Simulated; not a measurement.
# The substitutional impurity As_O in Al2O3 (R-3c) at charge −1

One charge state (−1) of a substitutional impurity in Al2O3 (R-3c), run in a cell of 80 host atoms with 1 O taken out and 1 As put in.

Calculated with an electronic-structure code; plane-wave PAW DFT, PBEsol; relaxation and single points of a defect supercell at fixed charge in a uniform background.

## Step 1: The starting structure

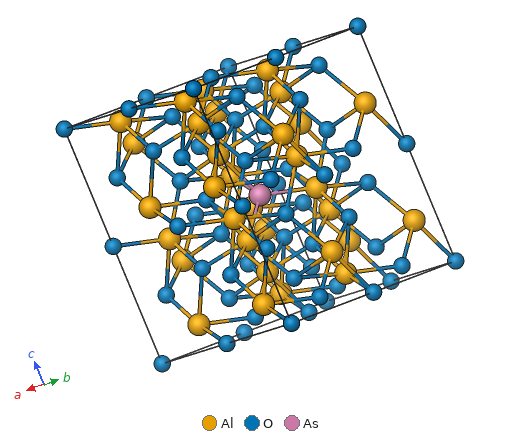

The starting structure, seen slightly off an axis (aluminium orange, oxygen blue, arsenic pink). Bonds to atoms that aren't drawn are left out. Some periodic images of atoms are drawn too.

The cell holds 80 atoms: 32 Al, 47 O and 1 As. Cell: a = 10.278 Å, b = 10.278 Å, c = 10.278 Å, α = 55.3°, β = 55.3°, γ = 55.3°. It derives from Al2O3 (space group R-3c). Nearest the centre at fractional (0.625, 0.278, 0.472): As49 at 0.00 Å, Al2 at 1.86 Å, Al41 at 1.86 Å, Al53 at 1.97 Å, Al54 at 1.97 Å, O16 at 2.53 Å, O80 at 2.53 Å, O58 at 2.62 Å. The cell carries charge −1.

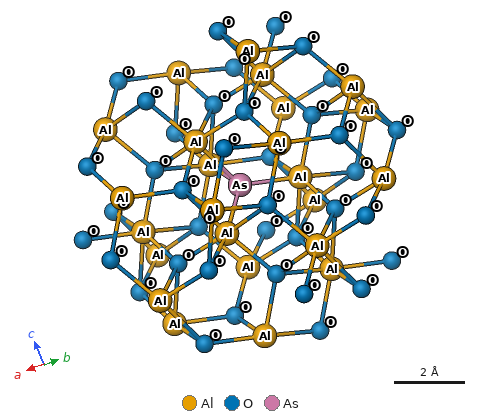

The atoms within 5 Å of the centre.

Known beforehand: the electronic dielectric constant, (3.29, 3.29, 3.26), and the static one, (9.66, 9.66, 11.75), from a response run on this crystal (DFPT, PBEsol) at that run's own cell.

The cell's shortest repeat is 9.5 Å.

## Step 2: Geometry, PBEsol

Random displacements of about 0.05 Å break the site symmetry at the start, so that the relaxation can reach a distorted minimum if there is one. Forces are taken at one point at (¼, ¼, ¼). The cell holds 1 electron more than the neutral one, with a uniform background that keeps it neutral on the whole.

Input file qm1.relax/input.yaml:

```yaml
crystal:
  lattice:
    - [4.77330533, 2.75586912, 8.67524507]
    - [-4.77330533, 2.75586912, 8.67524507]
    - [0.0, -5.51173823, 8.67524507]
  atoms:
    - { symbol: Al, position: [0.3239766, 0.3239766, 0.3239766] }
    - { symbol: Al, position: [0.4260234, 0.4260234, 0.4260234] }
    - { symbol: Al, position: [0.0739766, 0.0739766, 0.0739766] }
    - { symbol: Al, position: [0.1760234, 0.1760234, 0.1760234] }
    - { symbol: O, position: [0.22208415, 0.02791585, 0.375] }
    - { symbol: O, position: [0.47208415, 0.125, 0.27791585] }
    - { symbol: O, position: [0.02791585, 0.375, 0.22208415] }
    - { symbol: O, position: [0.375, 0.22208415, 0.02791585] }
    - { symbol: O, position: [0.125, 0.27791585, 0.47208415] }
    - { symbol: O, position: [0.27791585, 0.47208415, 0.125] }
    - { symbol: Al, position: [0.3239766, 0.3239766, 0.8239766] }
    - { symbol: Al, position: [0.4260234, 0.4260234, 0.9260234] }
    - { symbol: Al, position: [0.0739766, 0.0739766, 0.5739766] }
    - { symbol: Al, position: [0.1760234, 0.1760234, 0.6760234] }
    - { symbol: O, position: [0.22208415, 0.02791585, 0.875] }
    - { symbol: O, position: [0.47208415, 0.125, 0.77791585] }
    - { symbol: O, position: [0.02791585, 0.375, 0.72208415] }
    - { symbol: O, position: [0.375, 0.22208415, 0.52791585] }
    - { symbol: O, position: [0.125, 0.27791585, 0.97208415] }
    - { symbol: O, position: [0.27791585, 0.47208415, 0.625] }
    - { symbol: Al, position: [0.3239766, 0.8239766, 0.3239766] }
    - { symbol: Al, position: [0.4260234, 0.9260234, 0.4260234] }
    - { symbol: Al, position: [0.0739766, 0.5739766, 0.0739766] }
    - { symbol: Al, position: [0.1760234, 0.6760234, 0.1760234] }
    - { symbol: O, position: [0.22208415, 0.52791585, 0.375] }
    - { symbol: O, position: [0.47208415, 0.625, 0.27791585] }
    - { symbol: O, position: [0.02791585, 0.875, 0.22208415] }
    - { symbol: O, position: [0.375, 0.72208415, 0.02791585] }
    - { symbol: O, position: [0.125, 0.77791585, 0.47208415] }
    - { symbol: O, position: [0.27791585, 0.97208415, 0.125] }
    - { symbol: Al, position: [0.3239766, 0.8239766, 0.8239766] }
    - { symbol: Al, position: [0.4260234, 0.9260234, 0.9260234] }
    - { symbol: Al, position: [0.0739766, 0.5739766, 0.5739766] }
    - { symbol: Al, position: [0.1760234, 0.6760234, 0.6760234] }
    - { symbol: O, position: [0.22208415, 0.52791585, 0.875] }
    - { symbol: O, position: [0.47208415, 0.625, 0.77791585] }
    - { symbol: O, position: [0.02791585, 0.875, 0.72208415] }
    - { symbol: O, position: [0.375, 0.72208415, 0.52791585] }
    - { symbol: O, position: [0.125, 0.77791585, 0.97208415] }
    - { symbol: O, position: [0.27791585, 0.97208415, 0.625] }
    - { symbol: Al, position: [0.8239766, 0.3239766, 0.3239766] }
    - { symbol: Al, position: [0.9260234, 0.4260234, 0.4260234] }
    - { symbol: Al, position: [0.5739766, 0.0739766, 0.0739766] }
    - { symbol: Al, position: [0.6760234, 0.1760234, 0.1760234] }
    - { symbol: O, position: [0.72208415, 0.02791585, 0.375] }
    - { symbol: O, position: [0.97208415, 0.125, 0.27791585] }
    - { symbol: O, position: [0.52791585, 0.375, 0.22208415] }
    - { symbol: O, position: [0.875, 0.22208415, 0.02791585] }
    - { symbol: As, position: [0.625, 0.27791585, 0.47208415] }
    - { symbol: O, position: [0.77791585, 0.47208415, 0.125] }
    - { symbol: Al, position: [0.8239766, 0.3239766, 0.8239766] }
    - { symbol: Al, position: [0.9260234, 0.4260234, 0.9260234] }
    - { symbol: Al, position: [0.5739766, 0.0739766, 0.5739766] }
    - { symbol: Al, position: [0.6760234, 0.1760234, 0.6760234] }
    - { symbol: O, position: [0.72208415, 0.02791585, 0.875] }
    - { symbol: O, position: [0.97208415, 0.125, 0.77791585] }
    - { symbol: O, position: [0.52791585, 0.375, 0.72208415] }
    - { symbol: O, position: [0.875, 0.22208415, 0.52791585] }
    - { symbol: O, position: [0.625, 0.27791585, 0.97208415] }
    - { symbol: O, position: [0.77791585, 0.47208415, 0.625] }
    - { symbol: Al, position: [0.8239766, 0.8239766, 0.3239766] }
    - { symbol: Al, position: [0.9260234, 0.9260234, 0.4260234] }
    - { symbol: Al, position: [0.5739766, 0.5739766, 0.0739766] }
    - { symbol: Al, position: [0.6760234, 0.6760234, 0.1760234] }
    - { symbol: O, position: [0.72208415, 0.52791585, 0.375] }
    - { symbol: O, position: [0.97208415, 0.625, 0.27791585] }
    - { symbol: O, position: [0.52791585, 0.875, 0.22208415] }
    - { symbol: O, position: [0.875, 0.72208415, 0.02791585] }
    - { symbol: O, position: [0.625, 0.77791585, 0.47208415] }
    - { symbol: O, position: [0.77791585, 0.97208415, 0.125] }
    - { symbol: Al, position: [0.8239766, 0.8239766, 0.8239766] }
    - { symbol: Al, position: [0.9260234, 0.9260234, 0.9260234] }
    - { symbol: Al, position: [0.5739766, 0.5739766, 0.5739766] }
    - { symbol: Al, position: [0.6760234, 0.6760234, 0.6760234] }
    - { symbol: O, position: [0.72208415, 0.52791585, 0.875] }
    - { symbol: O, position: [0.97208415, 0.625, 0.77791585] }
    - { symbol: O, position: [0.52791585, 0.875, 0.72208415] }
    - { symbol: O, position: [0.875, 0.72208415, 0.52791585] }
    - { symbol: O, position: [0.625, 0.77791585, 0.97208415] }
    - { symbol: O, position: [0.77791585, 0.97208415, 0.625] }
  host:
    repeats: [2, 2, 2]
    atoms:
      - { symbol: Al, position: [0.6479532, 0.6479532, 0.6479532] }
      - { symbol: Al, position: [0.8520468, 0.8520468, 0.8520468] }
      # ... 8 more atoms of the perfect host
total_charge: -1
basis:
  ecutwfc: 420
  xc_grid: 2
hamiltonian:
  xc: pbesol
  pseudopotentials: { kind: paw, paw: { folder: soft_1 }, xc_functional: pbe }
kpoints:
  mp_grid: { grid: [1, 1, 1], shift: [0.25, 0.25, 0.25] }
scf:
  occupations: { method: fixed }
  max_iter: 60
output:
  forces: true
  charged_corrections:
    epsilon: [3.29, 3.29, 3.26]
    static_epsilon: [9.66, 9.66, 11.75]
    defect_position: [0.625, 0.277916, 0.472084]
relax:
  f_tol: 0.02
  max_steps: 80
  random_displacement: { amplitude: 0.05, seed: 9608 }
checkpoint:
  write: "../qm1.relax.run"
  compress: false
  write_wavefunctions: true
  write_every: 100000
```

Command:

```sh
$ dft run input.yaml --threads 4 --pin off --max-ram 7536MiB --backend cpu --events-out ev --progress --plain --runs-dir out
```

Numbers of over 12 decimals in the logs are rounded to 6 here.

Log:

```text
[... repeated set-up lines and file paths are left out, and long positions are rounded to six places ...]
Engine: dft, aarch64-unknown-linux-gnu
Pseudopotentials: kind: paw
Pseudopotential: Al, paw, valence charge 3, recommended cutoff 420 eV (normal), soft_1/Al.paw
Pseudopotential: O, paw, valence charge 6, recommended cutoff 420 eV (normal), soft_1/O.paw
Pseudopotential: As, paw, valence charge 15, recommended cutoff 420 eV (normal), soft_1/As.paw
Functional definition: PBEsol
  exchange = pbesol_x
  correlation = pbesol_c
Crystal: 80 atoms, lattice volume = 684.717 Å³
Basis set: ecut = 420 eV, 13355 PW (Γ), exchange–correlation on 144×144×144 points (8 copies of the dense FFT grid, shifted against one another)
Bands: 277, of which v1, the nominal top of the filled ones, is band 197 counted from 1 (196 counted from 0)
Symmetry: 1 space group operations
k-points: 1
Non-local potential: Al, projectors of the file, l = 0: 2, l = 1: 2, l = 2: 1
Non-local potential: O, projectors of the file, l = 0: 2, l = 1: 2, l = 2: 1
Non-local potential: As, projectors of the file, l = 0: 2, l = 1: 2, l = 2: 3, l = 3: 1
PAW form: soft (Blöchl's): semilocal exchange-correlation on the pseudo side does not see the compensation charge
PAW frozen core: Al, regenerated for the run's functional, and the local potential with it (the file was generated under x = pbe(κ = 0.804, μ = 0.219515), c = pbe(β = 0.066725))
PAW frozen core: O, regenerated for the run's functional, and the local potential with it (the file was generated under x = pbe(κ = 0.804, μ = 0.219515), c = pbe(β = 0.066725))
PAW frozen core: As, regenerated for the run's functional, and the local potential with it (the file was generated under x = pbe(κ = 0.804, μ = 0.219515), c = pbe(β = 0.066725))
PAW one-centre angular grid: Al, 110 points (default); XC on 64 Gauss nodes
PAW one-centre angular grid: O, 110 points (default); XC on 64 Gauss nodes
PAW one-centre angular grid: As, 590 points (default); XC on 64 Gauss nodes
Initial density: superposition of atomic densities (chi_scale 0.1, normalization cell, long waves kept (reshape's long-wave potential 0.71 eV rms))
Initial wavefunctions: pseudopotential atomic-orbital guess
Functional: x = pbesol(κ = 0.804, μ = 0.123457), c = pbesol(β = 0.046)
SCF iter   1: F=—  HF=-48089.841964 eV  |F-HF|=—  |Δ(HF+E_count)|=         —  Δρ=1.10e-1  dr2=1.06e2  ethr=3.10e-3  ⟨swp⟩=5.0  Hψ=857  notcnv=0  defer=75
preconditioner: auto → Resta (q_TF=auto, 2.488 Å⁻¹)  ε∞=3.4  [insulator: Δε(μ)=5.912 eV  Ē_g=18.031 eV  n_scr=174 (ndim 8)  ℏωp=27.8 eV  f_vac=0.000  ε∞_Penn≈3.4]
SCF iter   2: F=—  HF=-48060.468061 eV  |F-HF|=—  |Δ(HF+E_count)|=    2.94e1  Δρ=4.27e-2  dr2=1.59e1  ethr=3.10e-3  ⟨swp⟩=4.0  Hψ=500  notcnv=0  defer=76
SCF iter   3: F=—  HF=-48055.464363 eV  |F-HF|=—  |Δ(HF+E_count)|=    5.00e0  Δρ=1.71e-2  dr2=2.31e0  ethr=3.10e-3  ⟨swp⟩=2.0  Hψ=488  notcnv=0  defer=78
SCF iter   4: F=—  HF=-48054.836309 eV  |F-HF|=—  |Δ(HF+E_count)|=   6.28e-1  Δρ=3.68e-3  dr2=6.54e-2  ethr=5.87e-4  ⟨swp⟩=2.0  Hψ=488  notcnv=0  defer=78
SCF iter   5: F=—  HF=-48054.844601 eV  |F-HF|=—  |Δ(HF+E_count)|=   8.29e-3  Δρ=1.64e-3  dr2=1.26e-2  ethr=1.66e-5  ⟨swp⟩=3.0  Hψ=485  notcnv=0  defer=78
SCF iter   6: F=—  HF=-48054.840477 eV  |F-HF|=—  |Δ(HF+E_count)|=   4.12e-3  Δρ=3.49e-4  dr2=7.46e-4  ethr=3.19e-6  ⟨swp⟩=2.0  Hψ=402  notcnv=0  defer=78
SCF iter   7: F=—  HF=-48054.840997 eV  |F-HF|=—  |Δ(HF+E_count)|=   5.20e-4  Δρ=9.63e-5  dr2=5.63e-5  ethr=1.89e-7  ⟨swp⟩=2.0  Hψ=400  notcnv=0  defer=78
SCF iter   8: F=—  HF=-48054.841023 eV  |F-HF|=—  |Δ(HF+E_count)|=   2.61e-5  Δρ=7.03e-5  dr2=2.48e-5  ethr=2.54e-9  ⟨swp⟩=4.0  Hψ=872  notcnv=0
SCF iter   9: F=-48054.841013 eV  HF=-48054.841013 eV  |F-HF|=5.76e-8  |Δ(HF+E_count)|=   9.58e-6  Δρ=1.14e-5  dr2=7.88e-7  ethr=2.54e-9  ⟨swp⟩=2.0  Hψ=878  notcnv=0
SCF 1 converged in 9 iterations: F = -48054.841013 eV  dr2 = 7.88e-7
  greatest PAW one-centre occupation: 0.999 electrons in one spin orbital (limit 2), on the As atom at site 48 (counted from 0), in its partial waves of l = 2
relax step   1: F+E_penalty+E_count = -48054.84101338 eV  Δ(F+E_penalty+E_count) = +0.000e0 eV  max|allowed force component| = 1.405e1 eV/Å  Δτ_max = 0.0000 Å  (9 SCF iters, dr2 threshold 1.00e-5 eV, accepted)
[... the SCF cycles and remarks between the steps are left out from here to the last step ...]
relax step   2: F+E_penalty+E_count = -48060.11011859 eV  Δ(F+E_penalty+E_count) = -5.269e0 eV  max|allowed force component| = 4.165e0 eV/Å  Δτ_max = 0.1997 Å  (6 SCF iters, dr2 threshold 1.00e-4 eV, accepted)
relax step   3: F+E_penalty+E_count = -48062.31050387 eV  Δ(F+E_penalty+E_count) = -2.200e0 eV  max|allowed force component| = 8.268e-1 eV/Å  Δτ_max = 0.2000 Å  (6 SCF iters, dr2 threshold 1.00e-4 eV, accepted)
relax step   4: F+E_penalty+E_count = -48062.40264047 eV  Δ(F+E_penalty+E_count) = -9.214e-2 eV  max|allowed force component| = 2.099e-1 eV/Å  Δτ_max = 0.0862 Å  (5 SCF iters, dr2 threshold 4.27e-5 eV, accepted)
relax step   5: F+E_penalty+E_count = -48062.40661117 eV  Δ(F+E_penalty+E_count) = -3.971e-3 eV  max|allowed force component| = 2.737e-2 eV/Å  Δτ_max = 0.0129 Å  (5 SCF iters, dr2 threshold 2.75e-6 eV, accepted)
SCF iter   1: F=—  HF=-48062.406395 eV  |F-HF|=—  |Δ(HF+E_count)|=         —  Δρ=1.50e-4  dr2=1.76e-4  ethr=2.04e-7  ⟨swp⟩=4.0  Hψ=543  notcnv=0  defer=78
SCF iter   2: F=—  HF=-48062.406358 eV  |F-HF|=—  |Δ(HF+E_count)|=   3.70e-5  Δρ=6.60e-5  dr2=3.16e-5  ethr=4.47e-8  ⟨swp⟩=2.0  Hψ=482  notcnv=0  defer=78
SCF iter   3: F=—  HF=-48062.406805 eV  |F-HF|=—  |Δ(HF+E_count)|=   4.47e-4  Δρ=2.01e-5  dr2=2.03e-6  ethr=8.02e-9  ⟨swp⟩=2.0  Hψ=400  notcnv=0  defer=74
SCF iter   4: F=—  HF=-48062.406805 eV  |F-HF|=—  |Δ(HF+E_count)|=   1.06e-7  Δρ=9.61e-6  dr2=4.34e-7  ethr=5.16e-10  ⟨swp⟩=2.0  Hψ=400  notcnv=0  defer=74
SCF iter   5: F=-48062.406805 eV  HF=-48062.406805 eV  |F-HF|=2.09e-9  |Δ(HF+E_count)|=   9.26e-8  Δρ=1.32e-6  dr2=9.45e-9  ethr=2.54e-11  ⟨swp⟩=4.0  Hψ=820  notcnv=0
SCF 6 converged in 5 iterations: F = -48062.406805 eV  dr2 = 9.45e-9
relax step   6: F+E_penalty+E_count = -48062.40680524 eV  Δ(F+E_penalty+E_count) = -1.941e-4 eV  max|allowed force component| = 2.890e-3 eV/Å  Δτ_max = 0.0022 Å  (5 SCF iters, accepted)
NSCF: frozen V_eff on 1 k-points
the band table was solved once a step of the walk had ended and its energy, with any forces and stress, was formed, with the checks that follow a solve (1395 applications of the Hamiltonian). They found nothing against the state; [...]
SCF converged after 5 iterations
Free energy (F): -48062.406805 eV
Harris-Foulkes:  -48062.406805 eV  (|F-HF|=2.09e-9)
Internal energy: -48062.406805 eV  (E = F + TS)
E sigma→0 (E₀):  -48062.406805 eV
Fermi energy:    11.035120 eV
--- Per-component energies (eV) ---
  E_band       = 355.918404
  E_kinetic    = 9072.669765
  E_local      = -17296.803786  (includes V_loc(G=0)·N_el)
  E_nonlocal   = 2394.493739
  E_hartree    = 6955.892593
  E_xc         = -4701.304651
  E_vxc        = -5425.481352  (∫ρ·V_xc dr)
  E_paw        = -23998.698739  (= ΣΔE_a)
  E_vpaw       = -2300.781225  (= ΣTr[D̂ρ^β])
  E_aug_tail   = 0.037296  (compensation charges beyond the density's cutoff)
  E_ewald      = -20491.930435
  E_core_change = 3.237412  (= ΣΔE_core)
  E_smearing   = -0.000000  (= −TS)
  E_closure    = 0.000000  (closes the sum)
  E_deformation_potential = -18.890637  (in the stress; not in F)
  Σ components = -48062.406805   (vs F -48062.406805, Δ=0.00e0)
--- Forces (eV/Å), atoms counted from 1 ---
  atom   1  Al     0.00056184    -0.00022736     0.00073205
  atom   2  Al    -0.00019052     0.00034403     0.00031096
  [... 13 atoms left out ...]
  atom  16  O     -0.00079092     0.00099529     0.00027652
  [... 1 atom left out ...]
  atom  18  O     -0.00089196     0.00045549    -0.00022596
  [... 22 atoms left out ...]
  atom  41  Al    -0.00036723    -0.00026837     0.00045166
  [... 3 atoms left out ...]
  atom  45  O     -0.00061785     0.00087413    -0.00001146
  [... 3 atoms left out ...]
  atom  49  As    -0.00055951     0.00176726    -0.00016447
  [... 3 atoms left out ...]
  atom  53  Al     0.00001404    -0.00175657    -0.00288978
  atom  54  Al     0.00129727    -0.00173183     0.00281128
  [... 3 atoms left out ...]
  atom  58  O     -0.00021914     0.00094379    -0.00046472
  [... 21 atoms left out ...]
  atom  80  O     -0.00083411     0.00088154     0.00058079
  max |Σ_I F_I| component: 6.14e-5 eV/Å
--- Charged-cell corrections in eV (Makov–Payne, q = -1.000 e, ε = [9.660, 9.660, 11.750]) ---
  F (periodic)     = -48062.406805  (uncorrected; the corrections below are reported, never added to it)
  E_corr1          = +0.228800  (monopole, q²α_M/2ε̄L, of the cell on which ε is isotropic)
  F Makov-Payne    = -48062.178006  (F + E_corr1; no measured alignment; for a localised charge, not one spread in a band: unchecked)
  no potential alignment in this run, which stands beside a crystal: run the host's input off dft write-host-input, and read the two finished runs by dft place-levels (neither reads a slab, a wire or a sheet, whose cell leaves a vacuum)
--- Band table (eV) ---
  k-point 0: bands = ["-21.8332", "-21.8199", "-21.7666", "-21.7519", [... 269 left out ...] "20.7291", "20.7716", "20.7936", "20.8577"]
--- Relaxed structure (6 steps of the walk, 6 accepted, 0 SCFs on fresh bases) ---
  F+E_penalty+E_count = -48062.40680524 eV   max|allowed force component| = 2.890e-3 eV/Å
  atoms:
    - { symbol: Al, position: [0.323283, 0.320794, 0.324447] }
    - { symbol: Al, position: [0.389910, 0.460386, 0.419035] }
    [... 13 atoms left out ...]
    - { symbol: O, position: [0.464832, 0.117357, 0.790898] }
    [... 1 atom left out ...]
    - { symbol: O, position: [0.361560, 0.219704, 0.529749] }
    [... 22 atoms left out ...]
    - { symbol: Al, position: [0.860716, 0.331139, 0.289746] }
    [... 3 atoms left out ...]
    - { symbol: O, position: [0.722396, 0.016774, 0.376748] }
    [... 3 atoms left out ...]
    - { symbol: As, position: [0.625309, 0.295003, 0.455194] }
    [... 3 atoms left out ...]
    - { symbol: Al, position: [0.560640, 0.068213, 0.581021] }
    - { symbol: Al, position: [0.689997, 0.169158, 0.681967] }
    [... 3 atoms left out ...]
    - { symbol: O, position: [0.889062, 0.220422, 0.530491] }
    [... 21 atoms left out ...]
    - { symbol: O, position: [0.785782, 0.959270, 0.632823] }
```

It took 93 s on 4 threads of Arm Neoverse N1, shared host; peak memory 1.4 GiB; 5.8 min of CPU time.

Relaxation path:

```csv
step,energy less that of the first step (eV),largest force component (eV/Å)
1,0.0000,14.0534
2,-5.2691,4.1649
3,-7.4695,0.8268
4,-7.5616,0.2099
5,-7.5656,0.0274
6,-7.5658,0.0029
```

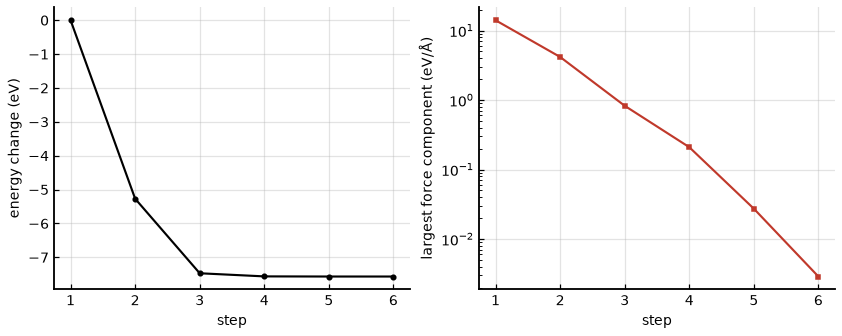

Energy and largest force along the relaxation.

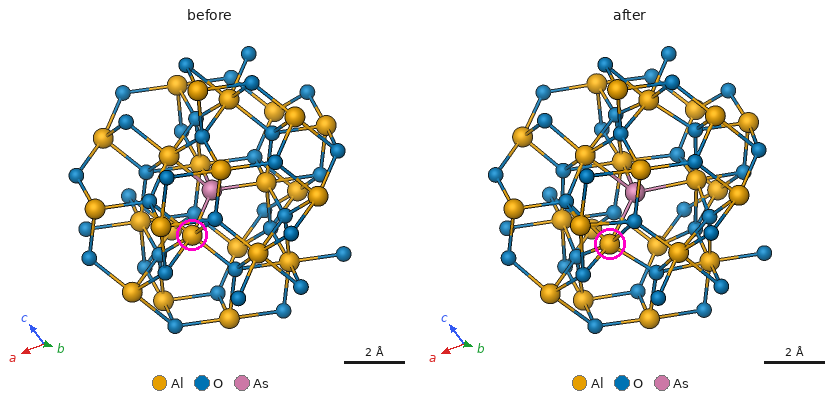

Before and after: the atoms that start within 5 Å of the centre. Al41, which moves most, is ringed if it is among them.

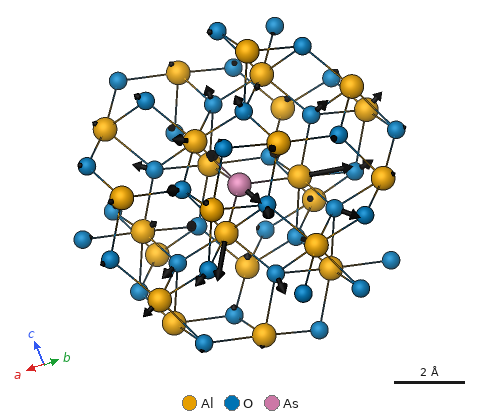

Displacements in the relaxation from the typed sites near the centre, exaggerated, the mean shift taken out; the longest in the cell stands for 0.35 Å.

The atoms that moved most (Å, from the sites as typed, ahead of the random displacement, the mean shift of all atoms taken out):

```csv
atom,dx,dy,dz,length
Al41,0.143,0.305,0.080,0.346
Al2,-0.335,0.029,-0.080,0.346
O65,0.005,0.118,0.122,0.170
O47,-0.105,0.055,-0.122,0.170
O50,-0.018,0.149,0.047,0.157
O26,-0.120,0.090,-0.047,0.157
As49,-0.079,0.136,0.000,0.157
Al54,0.101,-0.018,0.109,0.150
```

The largest force component ends at 0.0029 eV/Å, within the tolerance of 0.02 eV/Å. The energy fell by 7.57 eV, counted from the randomly displaced start.

Neighbours of As49 at the end:

```csv
atom,distance (Å)
Al2,2.123
Al41,2.123
Al54,2.214
Al53,2.214
O16,2.783
O80,2.784
O65,2.799
O47,2.800
O58,2.808
O18,2.808
```

[end of part 1 of 2]

[Logs are printed without paths, hosts, clocks, repeated set-up lines and the standing remarks that a program may print on its own settings, such as how far it seeks lower states.]

[Hosts, paths, dates, database ids (printed as entryN), source tags and the programs' standing remarks are cut or masked in the printed files.]

[A defect's name tells the site on which it was built; relaxed atoms can leave that site.]

[For some hosts the program warned that the k-mesh of the response run may be too coarse for force constants and the static dielectric constant; such warnings are not shown here.]
